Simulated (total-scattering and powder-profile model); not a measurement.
# Thermal motion in the pair distribution function of CsPbF₃

CsPbF₃ (space group R3c, No. 161), with a = 6.850 Å and c = 16.120 Å. G(r) was computed for neutrons from the same positions with three strengths of thermal motion, and cut at Q = 25 Å⁻¹.

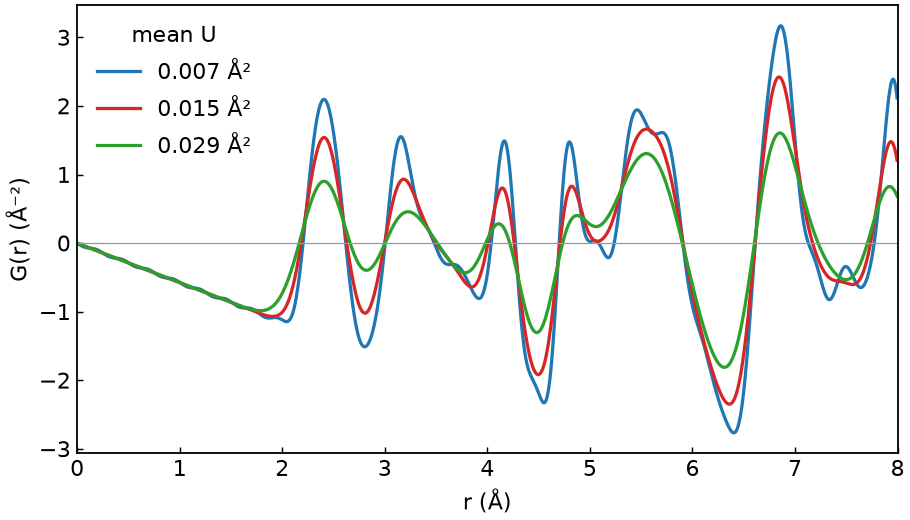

The highest peak shown, at 6.86 Å, sinks from 3.2 to 1.6 Å⁻² as the mean square displacement of the atoms (along one direction) goes from 0.007 to 0.029 Å². A pair's distance spreads by the displacements of both atoms, so its peak has the variance Uᵢ + Uⱼ; the number of pairs, and with it the area, stays. The model lets near neighbours move partly together, which keeps the first peaks sharper than the far ones.
